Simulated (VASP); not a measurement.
# Where the states of HfO₂ lie

HfO₂ (space group Fm3̄m, No. 225), a = 5.020 Å. A PBEsol calculation by VASP (11 × 11 × 11 k-points). The curves are smoothed (Gaussian, σ = 0.1 eV). Projections count the spheres around the atoms, so they don't add up to the total; percentages are shares of the projected part. Zero is the top of the valence band.

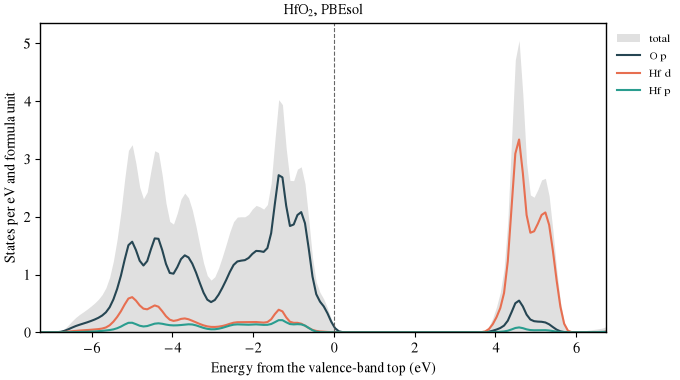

The uppermost 1 eV of the filled states is mainly O p (89 %). Above the gap of 3.8 eV, the first 1.5 eV of empty states are mainly Hf d (85 %) with O p (12 %). On a band path, which meets the edges better than this mesh, the gap is 3.7 eV. The upper valence band spans 6.7 eV and holds 12 electrons per formula unit. The highest peak of filled states in the plot, at about −1.4 eV, is mostly O p (82 %) with Hf d (11 %).

PBEsol as a rule gives too small a gap. The run has no spin–orbit coupling, which matters for Hf. The cell's volume is 5 % below the measured one. Pure HfO₂ takes this form only at high temperature.

Run time: 13 s on 2 MPI ranks of AMD EPYC 9R45 (Zen 5), shared host (VASP, SCF and DOS, PBEsol, HfO2, 3 atoms, k-mesh 11×11×11, cutoff 520 eV).
